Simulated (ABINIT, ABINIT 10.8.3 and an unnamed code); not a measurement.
# Excitons of BeTe (F-43m): kernels and approximations

Aim: the absorption spectrum of BeTe (F-43m) with electron-hole interaction, and what each part of the kernel does.

Program: ABINIT 10.8.3 and the unnamed code. Level of theory: PBE and many-body steps on it, plane waves. Results are calculated unless marked as measured.

**1. The starting structure**

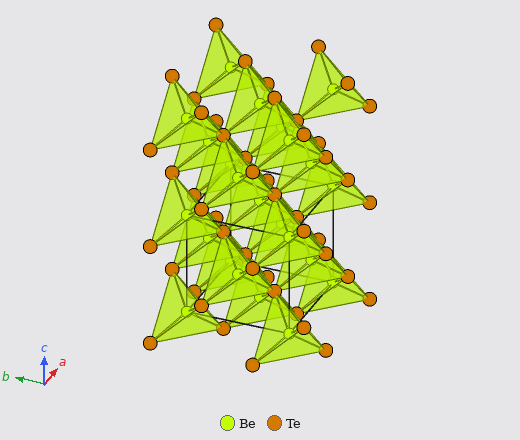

The cell as given, from a free direction (beryllium green, tellurium orange). 1×1×2 cells are drawn. This picture shows the conventional cell, with its axes. Some periodic images of atoms are drawn too.

The cell and positions are those that the Materials Project relaxed with its own functionals (PBE, PBE+U or r2SCAN), kept fixed. Spin-orbit coupling is left out unless a step names it.

**2. Empty states on the mesh, 6×6×6 mesh, 112 bands**

This step: ABINIT 10.8.3; DFT, PBE, plane waves, norm-conserving pseudopotentials.

The sums over transitions need many empty states on a uniform mesh; this step solves for them.

The input, run.abi:

```
acell 3*1.0 Angstrom
rprim 
  -0.000000000000 2.831458787600 2.831458787600
  2.831458787600 0.000000000000 2.831458787600
  2.831458787600 2.831458787600 0.000000000000
ntypat 2
znucl 4 52
natom 2
typat 1 2
xred 
  0.000000000000 0.000000000000 0.000000000000
  0.750000000000 0.750000000000 0.750000000000
pp_dirpath "pseudos"
pseudos "Be.upf, Te.upf"
ecut 49
ngkpt 6 6 6
nshiftk 1
shiftk 0 0 0
kptopt 1
chksymbreak 0
iscf -2
irdden 1
istwfk *1
nband 112
nbdbuf 10
tolwfr 1e-09
nstep 60
prtvol 0
indata_prefix "in"
outdata_prefix "out"
tmpdata_prefix "tmp"
```

Command:

```console
$ OMP_NUM_THREADS=1 mpirun -n 8 abinit run.abi > log
```

Numbers of over 12 decimals in the logs are rounded to 6 here.

What it wrote:

```text
.Version 10.8.3 of ABINIT. v10.8.2 released Aug 2026.

 Symmetries : space group F-4 3 m (#216); Bravais cF (face-center cubic)
[... echo of the input left out ...]
== DATASET  1 ==================================================================
-   mpi_nproc: 8, omp_nthreads: 1 (-1 if OMP is not activated)

--- !DatasetInfo
iteration_state: {dtset: 1, }
dimensions: {natom: 2, nkpt: 16, mband: 112, nsppol: 1, nspinor: 1, nspden: 1, mpw: 5040, }
cutoff_energies: {ecut:  49.0, pawecutdg:  -1.0, }
[...]
3.14553    3.14553    3.23093    3.23093    3.23093    3.25613    3.25613    3.25613
   3.25775    3.25775    3.25775    3.33194    3.34496    3.34519    3.36183    3.37616
 prteigrs : prtvol=0 or 1, do not print more k-points.

== END DATASET(S) ==============================================================
================================================================================

 -outvars: echo values of variables after computation  --------
            nband         112
             nkpt          16
          spgroup         216
 [... the other variables as echoed above ...]

 Calculation completed.
```

This step gave:

| Quantity | Value |
| --- | --- |
| gap | 2.027 eV |
| k of the valence top | 0, 0, 0 |
| k of the conduction bottom | 0.5, 0.5, 0 |
| least direct gap | 3.644 eV |
| k points computed | 16 |
| lowest point of the top converged band, above the valence top | 76.7690 eV |

On this mesh the gap is 2.027 eV.

The density comes from a self-consistent run that is not shown.

**3. Screening, 6×6×6 mesh, 102 bands, screening to 149.7 eV**

The RPA dielectric matrix is built and inverted for each q.

This step: RPA screening on PBE, plane waves, norm-conserving pseudopotentials.

Changes to run.abi since step 2:

```diff
@@ -20,10 +20,11 @@
 chksymbreak 0
-iscf -2
-irdden 1
 istwfk *1
-nband 112
-nbdbuf 10
-tolwfr 1e-09
-nstep 60
-prtvol 0
+occopt 1
+irdwfk 1
+optdriver 3
+nband 102
+ecuteps 5.5
+inclvkb 2
+awtr 1
+symchi 1
 indata_prefix "in"
```

What it wrote:

```text
.Version 10.8.3 of ABINIT. v10.8.2 released Aug 2026.

 Symmetries : space group F-4 3 m (#216); Bravais cF (face-center cubic)
[... echo of the input left out ...]
== DATASET  1 ==================================================================
-   mpi_nproc: 8, omp_nthreads: 1 (-1 if OMP is not activated)

--- !DatasetInfo
iteration_state: {dtset: 1, }
dimensions: {natom: 2, nkpt: 16, mband: 102, nsppol: 1, nspinor: 1, nspden: 1, mpw: 5040, }
cutoff_energies: {ecut:  49.0, pawecutdg:  -1.0, }
[...]
--------------------------------------------------------------------------------
[... chi0 elements left out ...]
 For q-point:  0.000010 0.000020 0.000030
  dielectric constant =   7.3330
  dielectric constant without local fields =   8.4828

  Average fulfillment of the sum rule on Im[epsilon] for q-point    1 :     64.98  [%]
[... wings left out ...]
  q-point number  2        q = ( 0.166667, 0.000000, 0.000000) [r.l.u.]
--------------------------------------------------------------------------------
[... chi0 elements left out ...]
  Average fulfillment of the sum rule on Im[epsilon] for q-point    2 :     77.63  [%]

 [... 14 further q-points ...]
```

Numbers from this step:

```
ε∞ with local fields, on this mesh, along the program's q direction : 7.333
the same without local fields                                       : 8.483
plasma frequency                                                    : 29.16 eV
plane waves in the screening matrix                                 : 169
```

Local fields lower ε∞ by 14 %.

**4. Self-energy, 6×6×6 mesh, 102 bands, screening to 149.7 eV**

The self-energy is evaluated for the states that the input lists, and the levels follow from it, in one-shot runs by the linearised quasiparticle equation.

This step: G0W0 on PBE, plane waves, norm-conserving pseudopotentials.

Changes to run.abi since step 3:

```diff
@@ -23,8 +23,17 @@
 irdwfk 1
-optdriver 3
+optdriver 4
 nband 102
+gwcalctyp 0
+ecutsigx 49
+symsigma 1
+nkptgw 2
+kptgw 
+  0.0000000000 0.0000000000 0.0000000000
+  0.5000000000 0.5000000000 0.0000000000
+bdgw 
+  12 17
+  13 16
 ecuteps 5.5
-inclvkb 2
-awtr 1
-symchi 1
+irdscr 1
+ppmodel 1
 indata_prefix "in"
```

What it wrote:

```text
.Version 10.8.3 of ABINIT. v10.8.2 released Aug 2026.

 Symmetries : space group F-4 3 m (#216); Bravais cF (face-center cubic)
[... echo of the input left out ...]
== DATASET  1 ==================================================================
-   mpi_nproc: 8, omp_nthreads: 1 (-1 if OMP is not activated)

--- !DatasetInfo
iteration_state: {dtset: 1, }
dimensions: {natom: 2, nkpt: 16, mband: 102, nsppol: 1, nspinor: 1, nspden: 1, mpw: 5040, }
cutoff_energies: {ecut:  49.0, pawecutdg:  -1.0, }
[...]
Band     E0 <VxcDFT>   SigX SigC(E0)      Z dSigC/dE  Sig(E)    E-E0       E
[...]
15   7.630  -8.969  -5.172  -3.700   0.817  -0.223  -8.890   0.079   7.709
       16   8.313  -9.819  -5.887  -3.740   0.812  -0.232  -9.664   0.156   8.468

== END DATASET(S) ==============================================================
================================================================================

 -outvars: echo values of variables after computation  --------
           etotal      0.0000000000E+00
            nband         102
             nkpt          16
          spgroup         216
 [... the other variables as echoed above ...]

 Calculation completed.
```

Numbers from this step:

```yaml
g0w0_gap_on_the_points_computed: 2.786 eV
starting_gap_on_the_mesh: 2.027 eV
k_of_the_valence_top: 0, 0, 0
k_of_the_conduction_bottom: 0.5, 0.5, 0
least_direct_g0w0_gap_on_the_computed_points: 4.662 eV
```

The gap on the mesh goes from 2.03 eV to 2.79 eV, a correction of +0.76 eV.

The gap opens by 0.759 eV; the next steps shift the empty bands rigidly by 0.759 eV. The least direct G0W0 gap is 4.662 eV, so this shift leaves the direct transitions −0.26 eV off.

**5. Beyond Tamm-Dancoff**

Optical absorption needs the electron-hole interaction, solved here in a basis of vertical transitions on the mesh.

This step: Bethe-Salpeter equation on PBE with a scissors shift, plane waves, norm-conserving pseudopotentials.

Changes to run.abi since step 4:

```diff
@@ -23,17 +23,17 @@
 irdwfk 1
-optdriver 4
-nband 102
-gwcalctyp 0
-ecutsigx 49
-symsigma 1
-nkptgw 2
-kptgw 
-  0.0000000000 0.0000000000 0.0000000000
-  0.5000000000 0.5000000000 0.0000000000
-bdgw 
-  12 17
-  13 16
-ecuteps 5.5
+optdriver 99
+bs_calctype 1
+mbpt_sciss 0.759 eV
+bs_loband 13
+nband 16
+bs_exchange_term 1
+bs_coulomb_term 11
+bs_coupling 1
+bs_algorithm 1
+bs_freq_mesh 0 8 0.05 eV
+zcut 0.15 eV
+ecuteps 4
+ecutwfn 24.5
+inclvkb 2
 irdscr 1
-ppmodel 1
 indata_prefix "in"
```

What it wrote:

```text
.Version 10.8.3 of ABINIT. v10.8.2 released Aug 2026.

 Symmetries : space group F-4 3 m (#216); Bravais cF (face-center cubic)
[... echo of the input left out ...]
== DATASET  1 ==================================================================
-   mpi_nproc: 8, omp_nthreads: 1 (-1 if OMP is not activated)

--- !DatasetInfo
iteration_state: {dtset: 1, }
dimensions: {natom: 2, nkpt: 16, mband: 16, nsppol: 1, nspinor: 1, nspden: 1, mpw: 1807, }
cutoff_energies: {ecut:  24.5, pawecutdg:  -1.0, }
electrons: {nelect:   2.80000000E+01, charge:   0.00000000E+00, occopt:   1.00000000E+00, tsmear:   1.00000000E-02, }

 Exciton: Calculation of dielectric properties by solving the Bethe-Salpeter equation
 in frequency domain and reciprocal space on a transitions basis set.
 Based on a program developed by L. Reining, V. Olevano, F. Sottile,
 S. Albrecht, and G. Onida. Incorporated in ABINIT by M. Giantomassi.

.Using double precision arithmetic ; gwpc =  8

[... cell and pseudopotentials left out ...]
--------------------------------------------------------------------------------

 ==== K-mesh for the wavefunctions ====
 Number of points in the irreducible wedge :    16
[... list of points left out ...]
 Together with 24 symmetry operations and time-reversal symmetry
 yields   216 points in the full Brillouin Zone.

 ==== Q-mesh for the screening function ====
 Number of points in the irreducible wedge :    16
[... list of points left out ...]
 Together with 24 symmetry operations and time-reversal symmetry
 yields   216 points in the full Brillouin Zone.

 vcoul_init : cutoff-mode = AUXILIARY_FUNCTION
 q-points for optical limit:   1
     1)      0.000010    0.000020    0.000030
 setmesh: FFT mesh size selected  =    24x   24x   24
          total number of points  =        13824

 ==== Fundamental parameters for the solution of the Bethe-Salpeter equation: ====
 Algorithm: Direct diagonalization.
 Dimension of the v, W matrices,  npweps  = 113
 Cutoff for the wavefunctions,    npwwfn  = 1807
 Number of k-points in the IBZ,   nkibz   = 16
 Highest empty band included,     nband   = 16
 === Spin UP ===
 Number of resonant transitions          864
 Lowest occupied state                   13
 Highest occupied state                  14
 Lowest unoccupied state                 15
 Highest unoccupied state                16
 Minimum frequency [eV]           Emin    =   0.00
 Maximum frequency [eV]           Emax    =   8.00
 Frequency step [eV]              dE      =   0.05
 Lorentzian broadening [eV]       eta     =   0.15
 RPA L0 with KS energies and KS wavefunctions
 Scissors operator energy [eV] =          0.76
 Local fields effects (v term) included
 Excitonic effects (W term) included
 Full W_GG' included
 W is read from an external SCR file
 Resonant + Coupling calculation

 Calculating epsilon_Macro(q-->0,w), along the following directions:
 q = (  0.983328  0.000000  0.000000) [r.l.u.]
 q = (  0.000000  0.983328  0.000000) [r.l.u.]
 q = (  0.000000  0.000000  0.983328) [r.l.u.]
 q = (  0.000000  0.851587  0.851587) [r.l.u.]
 q = (  0.851587  0.000000  0.851587) [r.l.u.]
 q = (  0.851587  0.851587  0.000000) [r.l.u.]
 Number of electrons calculated from density =   27.9509; Expected =   28.0000
 average of density, n =  0.091230
 r_s =    1.3780
 omega_plasma =   29.1357 [eV]

. Writing resonant excitonic Hamiltonian on file out_BSR; file size=   0.01 [Gb].
. Writing coupling excitonic Hamiltonian on file out_BSC; file size=   0.01 [Gb].
. Direct diagonalization of the full excitonic Hamiltonian, Matrix size= 1728
. Using LAPACK sequential version to solve FHv = ev with H positive definite.
 First excitonic eigenvalue:    4.13 [eV].
 Last  excitonic eigenvalue:   11.18 [eV].

 GW  direct gap       4.40  0.00 [eV]
 EXC direct gap       4.13  0.00 [eV]
 EXC binding energy   0.28  0.00 [eV]

 Excitonic eigenvalues up to the GW energy gap [eV]
865 (  4.13  0.00)
866 (  4.13  0.00)
867 (  4.14  0.00)
868 (  4.14  0.00)
869 (  4.27  0.00)
870 (  4.27  0.00)
[...]
882 (  4.32  0.00)
883 (  4.32  0.00)
884 (  4.32  0.00)

 Macroscopic dielectric function:
 omega [eV] <KS_RPA_nlf>  <GW_RPA_nlf>  <BSE>
   0.0000   6.9573   0.0000   6.1521   0.0000   6.5096  -0.0000
   0.0500   6.9579   0.0039   6.1525   0.0025   6.5101   0.0033
   0.1000   6.9599   0.0079   6.1537   0.0050   6.5118   0.0067
   0.1500   6.9632   0.0118   6.1558   0.0075   6.5145   0.0100
   0.2000   6.9678   0.0158   6.1587   0.0100   6.5184   0.0133
   0.2500   6.9737   0.0198   6.1625   0.0125   6.5234   0.0167
   0.3000   6.9809   0.0238   6.1671   0.0151   6.5295   0.0201
   0.3500   6.9895   0.0279   6.1725   0.0176   6.5367   0.0235
   0.4000   6.9994   0.0320   6.1788   0.0202   6.5451   0.0270
   0.4500   7.0107   0.0361   6.1859   0.0228   6.5547   0.0305

 Writing KS-RPA macroscopic dielectric function without local fields to file: out_RPA_NLF_MDF
 Writing GW-RPA macroscopic dielectric function without local fields to file: out_GW_NLF_MDF
 Writing EXC Macroscopic dielectric function to file: out_EXC_MDF

== END DATASET(S) ==============================================================
================================================================================

 -outvars: echo values of variables after computation  --------
           etotal      0.0000000000E+00
            nband          16
             nkpt          16
          spgroup         216
 [... the other variables as echoed above ...]

 Calculation completed.
```

Numbers from this step:

```yaml
direct_gap_of_the_transition_levels: 4.403 eV
transitions_in_the_window: 864
lowest_state: 4.13 eV
binding_of_the_lowest_state_below_the_direct_gap: 0.2726 eV
coulomb_term_of_one_mesh_cell: 0.2605 eV
```

The binding is 1.0 times the screened Coulomb term of one mesh cell (0.26 eV), so it is not shown settled.

The lowest state lies at 4.130 eV, 0.273 eV under the direct gap.

The ε₂ has structure finer than the step of the table below, so its rows give means over 0.5 eV, whole bins alone (the curve runs from 0 to 7.95 eV). Peaks (eV: height): BSE 4.30: 21.1, 5.30: 25.9, 7.50: 6.08; no electron-hole interaction 5.65: 36.7; Kohn-Sham, no shift 4.05: 15, 4.90: 36.8.

Mean over the three Cartesian directions of q; broadening 0.15 eV; transition window only. Limits: finite bands, cutoff and mesh; no spin-orbit coupling; exciton not shown settled in the k mesh. The ε₂ by photon energy; means over each step:

```tsv
photon energy (eV)	BSE	no electron-hole interaction	Kohn-Sham, no shift
0.5	0.0342	0.0255	0.0405
1.0	0.0733	0.0537	0.0875
1.5	0.124	0.0885	0.150
2.0	0.199	0.136	0.248
2.5	0.327	0.208	0.430
3.0	0.596	0.333	0.900
3.5	1.43	0.603	3.83
4.0	8.75	1.56	12.4
4.5	17.5	8.34	16.7
5.0	19.0	13.1	25.9
5.5	16.6	26.6	7.42
6.0	5.14	13.6	4.77
6.5	3.39	6.52	4.48
7.0	3.15	4.11	6.45
7.5	5.29	5.37	4.01
```

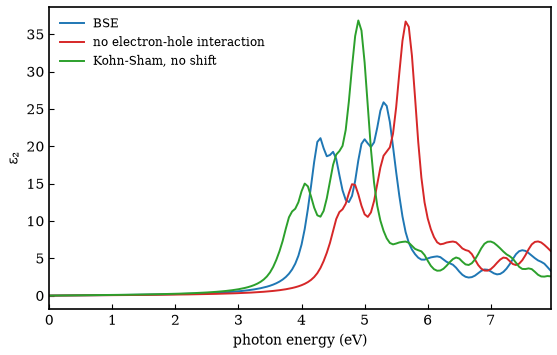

ε₂, plotted against photon energy.

**6. Dielectric constant by perturbation theory**

This step: unnamed code; DFT, PBE, linear response to an electric field, plane waves, PAW.

ε∞ sets how strongly the crystal screens. Perturbation theory gives it with local fields and without a sum over empty bands.

The input, input.yaml:

```yaml
crystal:
  lattice:
    - [0.0, 2.8314587876, 2.8314587876]
    - [2.8314587876, 0.0, 2.8314587876]
    - [2.8314587876, 2.8314587876, 0.0]
  atoms:
    - { symbol: Be, position: [0.0, 0.0, 0.0] }
    - { symbol: Te, position: [0.75, 0.75, 0.75] }
kpoints:
  mp_grid: { grid: [6, 6, 6] }
hamiltonian:
  xc: pbe
scf:
  occupations: { method: fixed }
dielectric: {}
```

Command:

```console
$ dft run input.yaml --threads 8 --pin off --max-ram 18432MiB --backend cpu --events-out ev --progress --plain --runs-dir out
```

What it wrote:

```text
Engine: dft, aarch64-unknown-linux-gnu
Pseudopotentials: kind: paw
Pseudopotential: Be, paw, valence charge 2, recommended cutoff 420 eV (normal), Be.paw
Pseudopotential: Te, paw, valence charge 16, recommended cutoff 420 eV (normal), Te.paw
Functional definition: PBE
  parameter kappa = 0.804
  parameter beta = 0.066725
  exchange = pbe_x(kappa = kappa, mu = beta*pi^2/3)
  correlation = pbe_c(beta = beta)
[...]
site 0:
         1.36050   -0.00000   -0.00000
         0.00000    1.36050   -0.00000
         0.00000   -0.00000    1.36050
    site 1:
        -1.36050    0.00000    0.00000
        -0.00000   -1.36050    0.00000
        -0.00000    0.00000   -1.36050
  Z* charge neutrality: 1.251e-3 e pre-enforcement
  solved inside a basis spanned on kpoints, on 6×6×6 k-points, its susceptibility summed on 10×10×10: ε∞ is read to err by 2.1e-2, Z* by 1.7e-2 e (field_mesh: kpoints solves on kpoints); Z* is corrected for what the basis lacks
[key lines of the parts left out:]
SCF converged after 9 iterations
Free energy (F): -7073.439194 eV
Fermi energy:    7.193020 eV
```

Run time: 7.5 s. Hardware: 8 threads; peak memory 0.43 GiB.

The field response gives a mean ε∞ of 7.42, which the model screening below takes as its input.

[end of part 1 of 3]

[Paths, hosts, dates, memory and timing lines, banners, echoed tables and standing remarks are left out of the program output.]

[Logs are printed without paths, hosts, clocks, repeated set-up lines and the standing remarks that a program may print on its own settings, such as how far it seeks lower states.]

[Runs of the session that timed out or met a known fault of the program may be left out.]

[Hosts, paths, dates, database ids (printed as entryN), source tags and the programs' standing remarks are cut or masked in the printed files.]

[G0W0 gaps are taken among the corrected bands and points alone; a level outside them can change the order at an edge.]

[Where the unnamed code stands beside ABINIT at settings called matched, ABINIT's density can come from a denser mesh and the files from another edition; pairs whose starting gaps differed by over 0.03 eV were left out, so agreement reads better than it is.]
